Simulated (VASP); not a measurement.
# CoSi2: a series over U, part 2 of 3

Wanted: how far the results for CoSi2 hang on the Hubbard correction. The start is a cell from a database of measured crystal structures.

VASP 6.6.1, plane waves and PAW; the level of theory is named at each step.

Still holding for the runs below: The k-mesh is coarse for a metal. A U on the itinerant d states of such a compound is hard to justify; it moves the bands at the Fermi level.

So far. Step 3 (Series over U, start order AFM, U 0): The run ends at a pressure of -8.50 GPa, with forces up to 0.049 eV/Å. Step 4 (Series over U, start order fm, U 3): Energy at zero smearing: -38.52428 eV.

The database entry behind the starting cell differs from later determinations by our own check (0.1 to 0.3 % short, probably kX units), so it need not match the best structure at ambient conditions.

**5. Series over U, start order AFM, U 3**

This step: LDA, DFT+U (Co d 3 eV), spin-polarised from an antiferromagnetic start; plane waves and PAW (Co, Si) (VASP 6.6.1).

The input, INCAR:

```
SYSTEM = CoSi2
PREC = Accurate
ENCUT = 350
EDIFF = 1E-06
NELM = 150
ISMEAR = 0
SIGMA = 0.05
LREAL = .FALSE.
ALGO = Normal
GGA = CA
NBANDS = 26
ISPIN = 2
MAGMOM = 2 -2 0 0 0 0
LDAU = .TRUE.
LDAUTYPE = 2
LDAUL = 2 -1
LDAUU = 3 0
LDAUJ = 0 0
LDAUPRINT = 1
LASPH = .TRUE.
LMAXMIX = 4
LORBIT = 11
LWAVE = .FALSE.
LCHARG = .FALSE.
AMIX = 0.2
BMIX = 1E-04
AMIX_MAG = 0.8
BMIX_MAG = 1E-04
NEDOS = 1200
```

The input, POSCAR:

```
CoSi2
1.0
    0.0000000000      2.6780000000      2.6780000000
    5.3560000000      0.0000000000      5.3560000000
    2.6780000000      2.6780000000      0.0000000000
Co Si
2 4
Direct
    0.0000000000      0.0000000000      0.0000000000
    0.0000000000      0.5000000000      0.0000000000
    0.7500000000      0.3750000000      0.7500000000
    0.7500000000      0.8750000000      0.7500000000
    0.2500000000      0.1250000000      0.2500000000
    0.2500000000      0.6250000000      0.2500000000
```

The input, KPOINTS:

```
Automatic mesh
0
Gamma
6 6 6
0 0 0
```

The projector-augmented-wave data sets are Co and Si (LDA family, release 64).

On the command line:

```console
mpirun -np 1 vasp_std
```

Output:

```text
[... set-up lines as in an earlier step ...]
 entering main loop
       N       E                     dE             d eps       ncg     rms          rms(c)
DAV:   1     0.156175155393E+03    0.15618E+03   -0.10822E+04  3336   0.966E+02
DAV:   2    -0.285513189883E+02   -0.18473E+03   -0.17328E+03  3380   0.245E+02
DAV:   3    -0.393745376991E+02   -0.10823E+02   -0.10450E+02  4288   0.711E+01
DAV:   4    -0.396723925785E+02   -0.29785E+00   -0.29656E+00  4268   0.117E+01
[...]
DAV:  15    -0.385251891358E+02   -0.23035E-04   -0.31526E-05  5386   0.802E-02    0.215E-02
DAV:  16    -0.385251942351E+02   -0.50993E-05   -0.19970E-05  5036   0.104E-01    0.780E-03
DAV:  17    -0.385251942325E+02    0.26002E-08   -0.60245E-06  3868   0.222E-02
   1 F= -.38525194E+02 E0= -.38524279E+02  d E =-.183003E-02  mag=    -0.0000
```

The job ended after 41 s (1 MPI rank of AMD EPYC 9R45, shared host; peak memory 0.16 GiB).

OUTCAR, selected parts (step 5):

```text
  Total       -5.7575031     -5.7575031     -5.7575031     -0.0052612     -0.0052612      0.0052612
  in kB     -120.0751262   -120.0751262   -120.0751262     -0.1097240     -0.1097240      0.1097240
  external PRESSURE =    -120.0751262 kB  Pullay stress =       0.0000000 kB

 POSITION                                       TOTAL-FORCE (eV/Angst)
 -----------------------------------------------------------------------------------
      0.00000      0.00000      0.00000        -0.000000     -0.000000     -0.000000
      2.67800      0.00000      2.67800         0.000000     -0.000000     -0.000000
      4.01700      4.01700      4.01700        -0.026996      0.026996     -0.026996
      6.69500      4.01700      6.69500        -0.026996      0.026996     -0.026996
      1.33900      1.33900      1.33900         0.026996     -0.026996      0.026996
      4.01700      1.33900      4.01700         0.026996     -0.026996      0.026996
 -----------------------------------------------------------------------------------
    total drift:                               -0.000000     -0.000000      0.000000

  FREE ENERGIE OF THE ION-ELECTRON SYSTEM (eV)
  ---------------------------------------------------
  free  energy   TOTEN  =       -38.5251942325 eV

  energy  without entropy=      -38.5233641988  energy(sigma->0) =      -38.52427922

[... 3 parts as in an earlier step ...]

[... 1 further part left out ...]
[key lines of the parts left out:]
E-fermi :   9.8771
```

Energy at zero smearing: -38.52428 eV.

The run ends at a pressure of -12.01 GPa, with forces up to 0.047 eV/Å.

**6. Series over U, start order fm, U 4**

This step: LDA, DFT+U (Co d 4 eV), spin-polarised from a ferromagnetic start; plane waves and PAW (Co, Si) (VASP 6.6.1).

INCAR, as its differences from that of step 5:

```diff
@@ -12,3 +12,3 @@
 ISPIN = 2
-MAGMOM = 2 -2 0 0 0 0
+MAGMOM = 2 2 0 0 0 0
 LDAU = .TRUE.
@@ -16,3 +16,3 @@
 LDAUL = 2 -1
-LDAUU = 3 0
+LDAUU = 4 0
 LDAUJ = 0 0
```

POSCAR is that of step 5.

KPOINTS is that of step 5.

On the command line:

```console
mpirun -np 1 vasp_std
```

Output:

```text
[... set-up lines as in an earlier step ...]
 entering main loop
       N       E                     dE             d eps       ncg     rms          rms(c)
DAV:   1     0.157746338966E+03    0.15775E+03   -0.10922E+04  3328   0.970E+02
DAV:   2    -0.265051761477E+02   -0.18425E+03   -0.17322E+03  3386   0.244E+02
DAV:   3    -0.372086428520E+02   -0.10703E+02   -0.10354E+02  4258   0.712E+01
DAV:   4    -0.374970203198E+02   -0.28838E+00   -0.28712E+00  4214   0.114E+01
[...]
DAV:  15    -0.368363862471E+02   -0.11176E-03   -0.18776E-04  5040   0.202E-01    0.246E-02
DAV:  16    -0.368363921467E+02   -0.58997E-05   -0.29275E-05  3732   0.427E-02    0.104E-02
DAV:  17    -0.368363922288E+02   -0.82102E-07   -0.98893E-07  2026   0.137E-02
   1 F= -.36836392E+02 E0= -.36835342E+02  d E =-.210029E-02  mag=     0.0018
```

Run time: 39 s. Hardware: 1 MPI rank; peak memory 0.16 GiB.

OUTCAR, selected parts (step 6):

```text
  Total       -6.3797470     -6.3797470     -6.3797470     -0.0560687     -0.0560687      0.0560687
  in kB     -133.0522832   -133.0522832   -133.0522832     -1.1693362     -1.1693362      1.1693362
  external PRESSURE =    -133.0522832 kB  Pullay stress =       0.0000000 kB

 POSITION                                       TOTAL-FORCE (eV/Angst)
 -----------------------------------------------------------------------------------
      0.00000      0.00000      0.00000         0.000000      0.000000      0.000000
      2.67800      0.00000      2.67800         0.000000      0.000000      0.000000
      4.01700      4.01700      4.01700        -0.022251      0.022251     -0.022251
      6.69500      4.01700      6.69500        -0.022251      0.022251     -0.022251
      1.33900      1.33900      1.33900         0.022251     -0.022251      0.022251
      4.01700      1.33900      4.01700         0.022251     -0.022251      0.022251
 -----------------------------------------------------------------------------------
    total drift:                               -0.000000     -0.000000      0.000000

  FREE ENERGIE OF THE ION-ELECTRON SYSTEM (eV)
  ---------------------------------------------------
  free  energy   TOTEN  =       -36.8363922288 eV

  energy  without entropy=      -36.8342919371  energy(sigma->0) =      -36.83534208

 magnetization (x)
# of ion       s       p       d       tot
------------------------------------------
    1        0.000   0.000  -0.000  -0.000
    2        0.000   0.000  -0.000  -0.000
    3        0.000   0.000   0.000   0.000
    4        0.000   0.000   0.000   0.000
    5        0.000   0.000   0.000   0.000
    6        0.000   0.000   0.000   0.000
--------------------------------------------------
tot          0.000   0.000  -0.000  -0.000

[... 2 parts as in an earlier step ...]

[... 1 further part left out ...]
[key lines of the parts left out:]
E-fermi :   9.8230
```

Energy at zero smearing: -36.83534 eV.

The run ends at a pressure of -13.31 GPa, with forces up to 0.039 eV/Å.

**7. Series over U, start order AFM, U 4**

This step: LDA, DFT+U (Co d 4 eV), spin-polarised from an antiferromagnetic start; plane waves and PAW (Co, Si) (VASP 6.6.1).

INCAR, as its differences from that of step 6:

```diff
@@ -12,3 +12,3 @@
 ISPIN = 2
-MAGMOM = 2 2 0 0 0 0
+MAGMOM = 2 -2 0 0 0 0
 LDAU = .TRUE.
```

POSCAR is that of step 6.

KPOINTS is that of step 6.

On the command line:

```console
mpirun -np 1 vasp_std
```

Output:

```text
[... set-up lines as in an earlier step ...]
 entering main loop
       N       E                     dE             d eps       ncg     rms          rms(c)
DAV:   1     0.157863237129E+03    0.15786E+03   -0.10854E+04  3336   0.967E+02
DAV:   2    -0.266139149542E+02   -0.18448E+03   -0.17323E+03  3394   0.245E+02
DAV:   3    -0.374333334077E+02   -0.10819E+02   -0.10461E+02  4262   0.719E+01
DAV:   4    -0.377248446996E+02   -0.29151E+00   -0.29031E+00  4244   0.115E+01
[...]
DAV:  16    -0.368363894470E+02   -0.14533E-04   -0.33544E-05  5106   0.154E-01    0.110E-02
DAV:  17    -0.368363921283E+02   -0.26813E-05   -0.14718E-05  5072   0.425E-02    0.612E-03
DAV:  18    -0.368363921159E+02    0.12381E-07   -0.58269E-07  1898   0.177E-02
   1 F= -.36836392E+02 E0= -.36835342E+02  d E =-.210030E-02  mag=    -0.0000
```

The job ended after 42 s (1 MPI rank; peak memory 0.16 GiB).

Parts of OUTCAR (step 7):

```text
  Total       -6.3644440     -6.3644440     -6.3644440     -0.0565544     -0.0565544      0.0565544
  in kB     -132.7331318   -132.7331318   -132.7331318     -1.1794661     -1.1794661      1.1794661
  external PRESSURE =    -132.7331318 kB  Pullay stress =       0.0000000 kB

 POSITION                                       TOTAL-FORCE (eV/Angst)
 -----------------------------------------------------------------------------------
      0.00000      0.00000      0.00000        -0.000000     -0.000000     -0.000000
      2.67800      0.00000      2.67800        -0.000000     -0.000000     -0.000000
      4.01700      4.01700      4.01700        -0.022251      0.022251     -0.022251
      6.69500      4.01700      6.69500        -0.022251      0.022251     -0.022251
      1.33900      1.33900      1.33900         0.022251     -0.022251      0.022251
      4.01700      1.33900      4.01700         0.022251     -0.022251      0.022251
 -----------------------------------------------------------------------------------
    total drift:                               -0.000000     -0.000000      0.000000

  FREE ENERGIE OF THE ION-ELECTRON SYSTEM (eV)
  ---------------------------------------------------
  free  energy   TOTEN  =       -36.8363921159 eV

  energy  without entropy=      -36.8342918203  energy(sigma->0) =      -36.83534197

[... 3 parts as in an earlier step ...]

[... 1 further part left out ...]
[key lines of the parts left out:]
E-fermi :   9.8230
```

Energy at zero smearing: -36.83534 eV.

The run ends at a pressure of -13.27 GPa, with forces up to 0.039 eV/Å.

**8. Series over U, start order fm, U 4 (run 2)**

This step: LDA, DFT+U (Co d 4 eV), spin-polarised from a ferromagnetic start; plane waves and PAW (Co, Si) (VASP 6.6.1).

INCAR, as its differences from that of step 7:

```diff
@@ -12,8 +12,8 @@
 ISPIN = 2
-MAGMOM = 2 -2 0 0 0 0
+MAGMOM = 2 2 0 0 0 0
 LDAU = .TRUE.
-LDAUTYPE = 2
+LDAUTYPE = 1
 LDAUL = 2 -1
 LDAUU = 4 0
-LDAUJ = 0 0
+LDAUJ = 0.5 0
 LDAUPRINT = 1
```

POSCAR is that of step 7.

KPOINTS is that of step 7.

On the command line:

```console
mpirun -np 1 vasp_std
```

Output:

```text
[... set-up lines as in an earlier step ...]
 entering main loop
       N       E                     dE             d eps       ncg     rms          rms(c)
DAV:   1     0.156940551326E+03    0.15694E+03   -0.10905E+04  3328   0.969E+02
DAV:   2    -0.275166490309E+02   -0.18446E+03   -0.17324E+03  3380   0.245E+02
DAV:   3    -0.381936559335E+02   -0.10677E+02   -0.10320E+02  4266   0.708E+01
DAV:   4    -0.384864002976E+02   -0.29274E+00   -0.29142E+00  4214   0.115E+01
[...]
DAV:  14    -0.376768360827E+02   -0.77354E-04   -0.82175E-05  4952   0.873E-02    0.453E-02
DAV:  15    -0.376768676507E+02   -0.31568E-04   -0.50559E-05  4648   0.959E-02    0.153E-02
DAV:  16    -0.376768671921E+02    0.45866E-06   -0.81134E-06  3250   0.235E-02
   1 F= -.37676867E+02 E0= -.37675849E+02  d E =-.203645E-02  mag=     0.0001
```

Elapsed: 40 s, on 1 MPI rank; peak memory 0.16 GiB.

From OUTCAR (step 8):

```text
  Total       -6.0529568     -6.0529568     -6.0529568     -0.0247973     -0.0247973      0.0247973
  in kB     -126.2369375   -126.2369375   -126.2369375     -0.5171575     -0.5171575      0.5171575
  external PRESSURE =    -126.2369375 kB  Pullay stress =       0.0000000 kB

 POSITION                                       TOTAL-FORCE (eV/Angst)
 -----------------------------------------------------------------------------------
      0.00000      0.00000      0.00000         0.000000      0.000000     -0.000000
      2.67800      0.00000      2.67800         0.000000      0.000000     -0.000000
      4.01700      4.01700      4.01700        -0.025063      0.025063     -0.025063
      6.69500      4.01700      6.69500        -0.025063      0.025063     -0.025063
      1.33900      1.33900      1.33900         0.025063     -0.025063      0.025063
      4.01700      1.33900      4.01700         0.025063     -0.025063      0.025063
 -----------------------------------------------------------------------------------
    total drift:                               -0.000000     -0.000000      0.000000

  FREE ENERGIE OF THE ION-ELECTRON SYSTEM (eV)
  ---------------------------------------------------
  free  energy   TOTEN  =       -37.6768671921 eV

  energy  without entropy=      -37.6748307467  energy(sigma->0) =      -37.67584897

 magnetization (x)
# of ion       s       p       d       tot
------------------------------------------
    1        0.000   0.000   0.000   0.000
    2        0.000   0.000   0.000   0.000
    3       -0.000   0.000   0.000  -0.000
    4       -0.000   0.000   0.000  -0.000
    5       -0.000   0.000   0.000  -0.000
    6       -0.000   0.000   0.000  -0.000
--------------------------------------------------
tot         -0.000   0.000   0.000   0.000

[... 2 parts as in an earlier step ...]

[... 1 further part left out ...]
[key lines of the parts left out:]
E-fermi :   9.8491
```

The density of states has structure finer than the step of the table below, so its rows give means over 2 eV, whole bins alone (the curve runs from -12.0 to 7.90 eV). Peaks (eV: height): total -3.7: 7.77, -2.0: 14.1, 4.4: 7.82, 5.2: 7.92; Co s -10.4: 0.323, -4.9: 0.402, -3.1: 0.292, 5.2: 0.375; Co p -0.8: 0.706, -0.3: 0.624, 0.2: 0.414, 4.4: 0.420; Co d -3.7: 3.70, -2.0: 12.0, -1.5: 5.58, -0.8: 4.17; Si s -8.7: 1.04, -8.4: 1.31, -7.0: 1.23, 2.4: 1.11.

Means over bins of 0.082 eV. Table of density of states by energy, zero at the Fermi level; means over each step; values in states/eV/cell:

| energy (eV) | total | Co s | Co p | Co d | Si s | Si p |
| --- | --- | --- | --- | --- | --- | --- |
| -10 | 1.06 | 0.0990 | 0.0503 | 0.0185 | 0.354 | 0.0504 |
| -8 | 1.67 | 0.0404 | 0.115 | 0.135 | 0.573 | 0.0960 |
| -6 | 1.55 | 0.0697 | 0.0563 | 0.309 | 0.225 | 0.240 |
| -4 | 4.21 | 0.115 | 0.144 | 1.74 | 0.0675 | 0.773 |
| -2 | 6.22 | 0.118 | 0.132 | 4.71 | 0.0258 | 0.328 |
| 0 | 2.43 | 0.0230 | 0.271 | 1.07 | 0.0479 | 0.355 |
| 2 | 2.23 | 0.0168 | 0.0855 | 0.793 | 0.359 | 0.249 |
| 4 | 2.74 | 0.0707 | 0.0872 | 0.637 | 0.189 | 0.501 |
| 6 | 2.65 | 0.0817 | 0.100 | 0.336 | 0.137 | 0.640 |

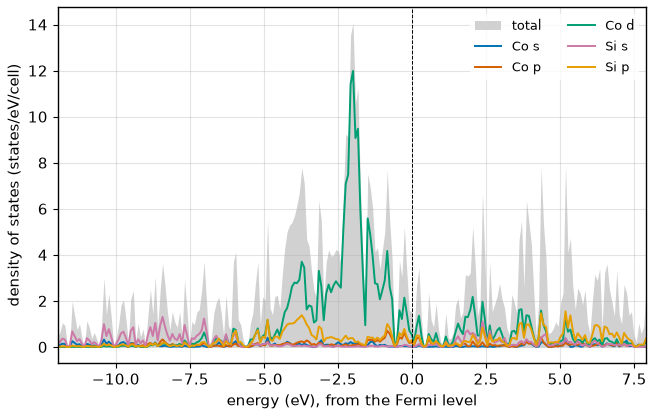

Density of states against energy.

Energy at zero smearing: -37.67585 eV.

**9. Series over U, start order AFM, U 4 (run 2)**

This step: LDA, DFT+U (Co d 4 eV), spin-polarised from an antiferromagnetic start; plane waves and PAW (Co, Si) (VASP 6.6.1).

INCAR, as its differences from that of step 8:

```diff
@@ -12,3 +12,3 @@
 ISPIN = 2
-MAGMOM = 2 2 0 0 0 0
+MAGMOM = 2 -2 0 0 0 0
 LDAU = .TRUE.
```

POSCAR is that of step 8.

KPOINTS is that of step 8.

On the command line:

```console
mpirun -np 1 vasp_std
```

Output:

```text
[... set-up lines as in an earlier step ...]
 entering main loop
       N       E                     dE             d eps       ncg     rms          rms(c)
DAV:   1     0.157026750008E+03    0.15703E+03   -0.10838E+04  3336   0.967E+02
DAV:   2    -0.275411881015E+02   -0.18457E+03   -0.17324E+03  3378   0.245E+02
DAV:   3    -0.383943260003E+02   -0.10853E+02   -0.10485E+02  4298   0.716E+01
DAV:   4    -0.386898996991E+02   -0.29557E+00   -0.29435E+00  4260   0.116E+01
[...]
DAV:  16    -0.376768645917E+02   -0.10376E-04   -0.29943E-05  5274   0.131E-01    0.996E-03
DAV:  17    -0.376768662731E+02   -0.16813E-05   -0.10866E-05  4960   0.382E-02    0.518E-03
DAV:  18    -0.376768660520E+02    0.22111E-06   -0.47082E-07  1924   0.154E-02
   1 F= -.37676866E+02 E0= -.37675848E+02  d E =-.203568E-02  mag=     0.0000
```

Run time: 46 s. Hardware: 1 MPI rank; peak memory 0.16 GiB.

From OUTCAR (step 9):

```text
  Total       -6.0617726     -6.0617726     -6.0617726     -0.0253194     -0.0253194      0.0253194
  in kB     -126.4207930   -126.4207930   -126.4207930     -0.5280458     -0.5280458      0.5280458
  external PRESSURE =    -126.4207930 kB  Pullay stress =       0.0000000 kB

 POSITION                                       TOTAL-FORCE (eV/Angst)
 -----------------------------------------------------------------------------------
      0.00000      0.00000      0.00000         0.000000      0.000000      0.000000
      2.67800      0.00000      2.67800         0.000000      0.000000      0.000000
      4.01700      4.01700      4.01700        -0.025079      0.025079     -0.025079
      6.69500      4.01700      6.69500        -0.025079      0.025079     -0.025079
      1.33900      1.33900      1.33900         0.025079     -0.025079      0.025079
      4.01700      1.33900      4.01700         0.025079     -0.025079      0.025079
 -----------------------------------------------------------------------------------
    total drift:                               -0.000000     -0.000000      0.000000

  FREE ENERGIE OF THE ION-ELECTRON SYSTEM (eV)
  ---------------------------------------------------
  free  energy   TOTEN  =       -37.6768660520 eV

  energy  without entropy=      -37.6748303737  energy(sigma->0) =      -37.67584821

[... 3 parts as in an earlier step ...]

[... 1 further part left out ...]
[key lines of the parts left out:]
E-fermi :   9.8491
```

The density of states has structure finer than the step of the table below, so its rows give means over 1 eV, whole bins alone (the curve runs from -12.0 to 7.90 eV). Peaks (eV: height): total -3.7: 7.75, -2.0: 14.1, 4.4: 7.81, 5.2: 7.91; Co s -10.4: 0.323, -4.9: 0.402, -3.1: 0.294, 5.2: 0.374; Co p -0.8: 0.706, -0.3: 0.623, 0.2: 0.414, 4.4: 0.419; Co d -3.7: 3.69, -2.0: 12.0, -1.5: 5.55, -0.8: 4.18; Si s -8.7: 1.04, -8.4: 1.31, -7.0: 1.23, 2.4: 1.11.

Means over bins of 0.082 eV. Table of density of states by energy, zero at the Fermi level; means over each step; values in states/eV/cell:

| energy (eV) | total | Co s | Co p | Co d | Si s | Si p |
| --- | --- | --- | --- | --- | --- | --- |
| -11 | 0.710 | 0.0855 | 0.0226 | 0.00366 | 0.241 | 0.0240 |
| -10 | 1.33 | 0.134 | 0.0574 | 0.0249 | 0.442 | 0.0660 |
| -9 | 1.38 | 0.0763 | 0.0932 | 0.0454 | 0.482 | 0.0678 |
| -8 | 1.63 | 0.0260 | 0.128 | 0.109 | 0.567 | 0.0950 |
| -7 | 1.54 | 0.0391 | 0.0696 | 0.247 | 0.452 | 0.128 |
| -6 | 1.40 | 0.0727 | 0.0447 | 0.275 | 0.215 | 0.216 |
| -5 | 2.22 | 0.111 | 0.0907 | 0.530 | 0.106 | 0.443 |
| -4 | 5.25 | 0.112 | 0.170 | 2.23 | 0.0629 | 0.991 |
| -3 | 3.85 | 0.0887 | 0.105 | 2.17 | 0.0381 | 0.493 |
| -2 | 7.98 | 0.130 | 0.0855 | 6.50 | 0.0185 | 0.280 |
| -1 | 4.60 | 0.0796 | 0.331 | 2.80 | 0.0324 | 0.445 |
| 0 | 2.23 | 0.0239 | 0.271 | 0.888 | 0.0433 | 0.351 |
| 1 | 0.962 | 0.0101 | 0.120 | 0.291 | 0.0923 | 0.146 |
| 2 | 2.98 | 0.0194 | 0.0965 | 1.16 | 0.501 | 0.293 |
| 3 | 1.89 | 0.0321 | 0.0536 | 0.504 | 0.239 | 0.272 |
| 4 | 4.04 | 0.0990 | 0.141 | 0.958 | 0.219 | 0.739 |
| 5 | 2.58 | 0.0757 | 0.0700 | 0.411 | 0.186 | 0.597 |
| 6 | 2.13 | 0.0645 | 0.0945 | 0.247 | 0.120 | 0.529 |
| 7 | 2.06 | 0.0902 | 0.0931 | 0.198 | 0.0936 | 0.475 |

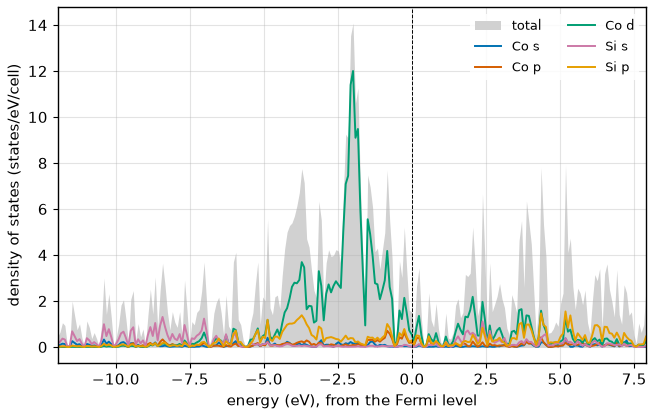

Density of states, plotted against energy.

Energy at zero smearing: -37.67585 eV.

(Part 2 of 3 ends here.)

[Lines on the potential files, build, host, timing and source positions are cut from VASP's logs without a mark.]

[Logs are printed without paths, hosts, clocks, repeated set-up lines and the standing remarks that a program may print on its own settings, such as how far it seeks lower states.]

[Hosts, paths, dates, database ids (printed as entryN), source tags and the programs' standing remarks are cut or masked in the printed files.]

[Runs that stopped without an error message from VASP are left out.]

[In band tables of VASP the shares of atoms and orbitals are scaled to a sum of 1 inside the atoms' spheres.]
